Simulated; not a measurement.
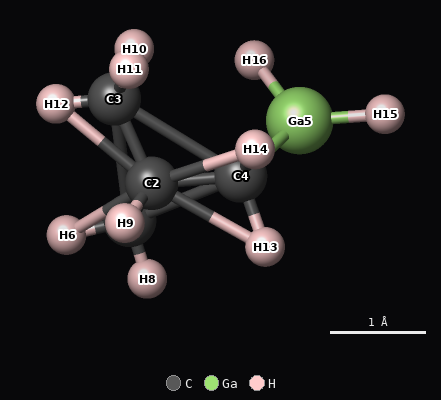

Fig. 1: The structure (ball-and-stick view, seen at a tilt; atoms are numbered from 1 in the order of the input). Sticks mark near contacts. Bond lengths as drawn: C–C 0.94 to 1.62 Å, C–Ga 1.28 Å, C–H 0.63 to 1.37 Å and Ga–H 0.92 to 1.01 Å.

Run report: C$_{4}$H$_{11}$Ga, single-point calculation

- system: C$_{4}$H$_{11}$Ga
- method: RHF, bccd_t/cc-pVDZ

Some settings of this run were made unusual or wrong on purpose. The geometry was changed on purpose from one at this level: PBE0-D4/def2-TZVP.

## Input
```yaml
crystal:
  periodic: [false, false, false]
  atoms:
    - {symbol: C, position_ang: [0.562155, 0.371839, -0.736900]}
    - {symbol: C, position_ang: [0.343116, -0.420562, -0.188895]}
    - {symbol: C, position_ang: [-0.508543, -0.817681, -0.459832]}
    - {symbol: C, position_ang: [0.265186, -0.092550, 0.686474]}
    - {symbol: Ga, position_ang: [-0.487624, 0.908076, 0.973978]}
    - {symbol: H, position_ang: [0.718630, 0.136606, -1.358676]}
    - {symbol: H, position_ang: [0.149438, 0.947428, -0.726726]}
    - {symbol: H, position_ang: [1.144492, 0.651186, -0.644443]}
    - {symbol: H, position_ang: [0.864055, -0.983490, -0.279067]}
    - {symbol: H, position_ang: [-1.139136, -0.279664, -0.439466]}
    - {symbol: H, position_ang: [-0.698192, -1.397848, -0.076146]}
    - {symbol: H, position_ang: [-0.478391, -0.923066, -1.076149]}
    - {symbol: H, position_ang: [1.003603, 0.106512, 0.887264]}
    - {symbol: H, position_ang: [0.116059, -0.700283, 1.078872]}
    - {symbol: H, position_ang: [-0.522565, 1.059779, 1.876057]}
    - {symbol: H, position_ang: [-1.231045, 1.207376, 0.351731]}
basis:
  gaussian: {orbitals: cc-pVDZ}
hamiltonian: {xc: {name: HF}, pseudopotentials: {relativity: scalar}}
correlation: {method: bccd_t}
scf: {lower_state_search: full}
```

Hardware: 4 threads of Arm Neoverse V2, 23 GiB of memory available, shared host.

Command:
```bash
dft run in.yaml --threads 4 --pin off --events-out ev --progress --plain --max-ram 10444MiB
```

## What the program printed
```
Functional definition: HF
  name "HF"
  cite "Fock, Z. Phys. 61, 126 (1930) doi:10.1007/BF01340294"
  parent pbe
  exchange = exact_x
  correlation = 0
1316 factors; integrals over basis functions are off by at most 1.0e-3 eV
mean field evaluation 1: about -56884.9863 eV, gradient 1.2e2 eV
mean field evaluation 2: about -56885.0006 eV, gradient 1.2e2 eV
mean field evaluation 4: about -56907.3562 eV, gradient 8.2e0 eV
mean field evaluation 8: about -56907.5184 eV, gradient 2.5e-2 eV
mean field evaluation 16: about -56907.3419 eV, gradient 8.2e0 eV
mean field -56907.51838133 eV, -2091.3127272126 hartree, gradient 1.1e-6 eV, S^2 0.000000; 0 other end points of the search recorded, 0 dependent functions left out
13 core orbitals not correlated: weight in the atoms' cores, before any rotation towards them, 1.000 or more for the frozen orbitals, at most 0.000 for the correlated occupied ones
reference -56907.51838133 eV, -2091.3127272126 hartree; 20, 20 occupied and 105, 105 virtual orbitals, 1316 factors
second order -19.76162600 eV of doubles, -0.00000000 eV of singles
cycle   1  -20.07476609 eV  change   -3.1e-1 eV  update   1.0e-1
cycle   2  -20.54133371 eV  change   -4.7e-1 eV  update   3.2e-2
cycle   3  -20.62982709 eV  change   -8.8e-2 eV  update   1.4e-2
cycle   4  -20.61635137 eV  change    1.3e-2 eV  update   3.5e-3
cycle   5  -20.61089169 eV  change    5.5e-3 eV  update   1.5e-3
cycle   6  -20.61106672 eV  change   -1.8e-4 eV  update   5.1e-4
cycle   7  -20.61119726 eV  change   -1.3e-4 eV  update   2.8e-4
cycle   8  -20.61115476 eV  change    4.2e-5 eV  update   1.3e-4
cycle   9  -20.61121164 eV  change   -5.7e-5 eV  update   6.3e-5
cycle  10  -20.61118344 eV  change    2.8e-5 eV  update   2.4e-5
perturbative correction -0.66417121 eV, -0.0244078418 hartree
Total energy: -56928.79373598 eV, -2092.0945820748 hartree
Relativity: scalar
```

## Outcome

```json
{"quantity": "outcome", "value": "converged"}
{"quantity": "total energy", "value": "−56928.7937 eV"}
{"quantity": "mean-field energy", "value": "−56907.5184 eV"}
{"quantity": "CCSD correlation", "value": "−20.6112 eV"}
{"quantity": "(T) correction", "value": "−0.6642 eV"}
{"quantity": "T1 diagnostic", "value": "0.010"}
{"quantity": "SCF solution under orbital rotations", "value": "stable"}
{"quantity": "wall time", "value": "23 s (CPU time 87 s)"}
{"quantity": "peak memory", "value": "1.3 GiB"}
```

## What went wrong

A setting was made wrong on purpose: squeeze. The program still converged; that alone doesn't make its numbers results for the intended system.
